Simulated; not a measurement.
# TaAgC: what a guessed cell relaxes into

Aim: relax a trial structure of TaAgC and see where it ends.

Method: DFT PBE, scalar-relativistic, plane waves, PAW.

1 further run of the same task is left out (it didn't finish).

## 1. The system as given

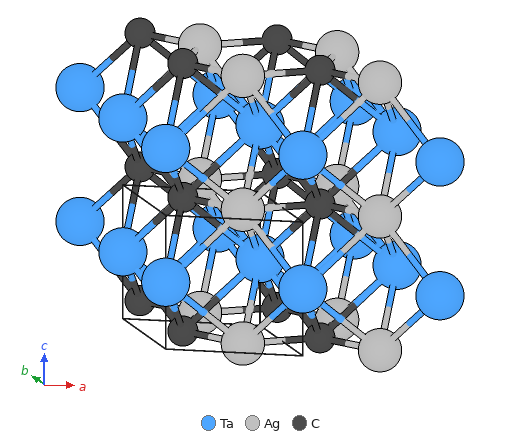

Start, viewed slightly off an axis; tantalum blue, silver light grey, carbon dark grey. 2×2×2 cells are drawn. Atoms on the faces are drawn again on the opposite ones.

Structure file:

```xyz
3
Lattice="3.7771 0.0000 0.0000 -1.8885 3.2710 0.0000 0.0000 0.0000 3.6984" Properties=species:S:1:pos:R:3 pbc="T T T"
Ta    0.0000    0.0000    1.8492
Ag    1.8885    1.0903    0.0000
C     0.0000    2.1807    0.0000
```

Recipe of the guess: species swapped into a database cell of TbNiAs (P-6m2, No. 187), with Ta on the Tb sites, C on the Ni sites and Ag on the As sites. Lengths come from tabulated atomic sizes and are only a guess.

## 2. Probe: one point on a coarse mesh

File input.yaml:

```yaml
crystal:
  lattice:
    - [3.77707087, 0.0, 0.0]
    - [-1.88853543, 3.27103932, 0.0]
    - [0.0, 0.0, 3.69844979]
  atoms:
    - { symbol: Ta, position: [0.0, 0.0, 0.5] }
    - { symbol: Ag, position: [0.66666667, 0.33333333, 0.0] }
    - { symbol: C, position: [0.33333333, 0.66666667, 0.0] }
basis:
  ecutwfc: 420
kpoints:
  mp_grid: { grid: [6, 6, 6] }
hamiltonian:
  xc: pbe
scf:
  occupations: { method: gaussian, width: 0.1 }
  lower_state_search: "off"
output:
  forces: true
  stress: true
  eigenvalues: true
```

The run is started by

```
> dft run input.yaml --threads 1 --pin off --max-ram 2560MiB --backend cpu --events-out ev --progress --plain --runs-dir out
```

Standard output, cut to the lines that bear on the results:

```text
[...]
SCF converged after 7 iterations
Free energy (F): -17769.471269 eV
[...]
E sigma→0 (E₀):  -17769.469610 eV
Entropy (-TS):   -0.003319 eV (-1.106 meV/atom)
Fermi energy:    16.296226 eV
[...]
--- Forces (eV/Å), atoms counted from 1 ---
  atom   1  Ta    -0.00000000     0.00000000     0.00000000
  atom   2  Ag     0.00000000     0.00000000     0.00000000
  atom   3  C     -0.00000000    -0.00000000     0.00000000
[...]
--- Stress (GPa, compression-positive) ---
      -15.776093       0.000000       0.000000
        0.000000     -15.776093       0.000000
        0.000000       0.000000     -20.020998
  P = ⅓ Tr σ = -17.1911 GPa (-171.911 kbar)
--- Band table (eV; the first three rows and the last of 28) ---
  k-point 0: bands = ["-77.3592", "-53.1917", "-40.8356", "-40.8356", "-40.7484", "-19.6106", "-19.5371", "-19.5371", "3.5999", "8.9119", "8.9119", "9.3440", "10.3241", "10.3241", "14.4400", "14.6589", "14.6589", "14.6982", "15.9166", "17.2502", "17.2502", "18.7498"]
[...]
```

It took 1.8 s on 1 thread of Intel Xeon 6975P-C (Granite Rapids), shared host; peak memory 0.35 GiB.

Read-out: pressure -17.2 GPa, largest force 0.00 eV/Å, gap on this mesh none (metal). A guess like this is first relaxed loosely on the coarse mesh.

(Continued in part 2 of 3.)
